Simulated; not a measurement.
# Infrared and Raman lines of BaO

BaO (space group P6₃/mmc, No. 194), a = 3.720 Å and c = 6.489 Å. The modes were computed with LDA by linear response (a plane-wave cutoff of 1143 eV and 9 × 9 × 6 k-points). Each line is drawn with a width of 10 cm⁻¹, chosen for the plot; the lines are those of transverse modes, and the longitudinal ones of polar modes lie higher.

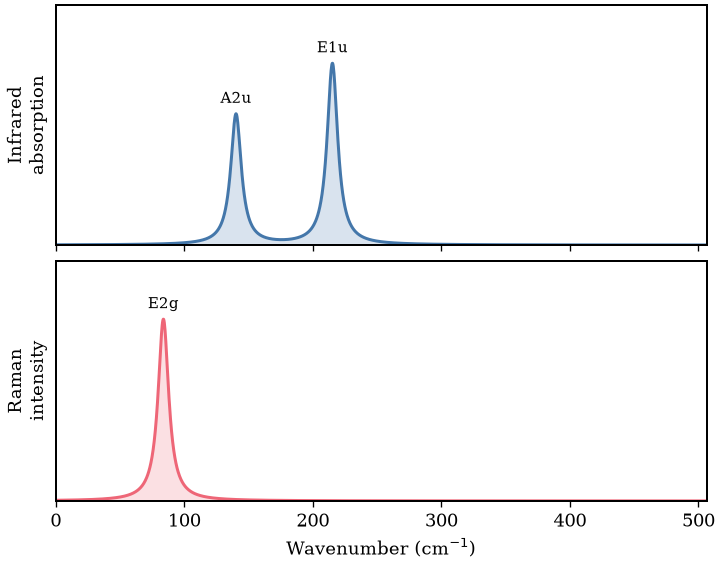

Of the 12 modes at the zone centre three are acoustic. The other 9 lie at six frequencies. In the infrared spectrum the E1u mode at 215.2 cm⁻¹ is the strongest. Only the E2g mode at 83.7 cm⁻¹ shows in the Raman spectrum. No mode appears in both spectra, as must be in a crystal with inversion symmetry. The modes at 165, 173 and 434 cm⁻¹ have next to no strength in either spectrum.

BaO normally takes another structure (Fm3̄m).

Run time: 3.5 min on 16 threads of Arm Neoverse V2, shared host (DFPT phonons and Raman tensors, LDA, BaO, 4 atoms, k-mesh 9×9×6, cutoff 1142.9 eV).
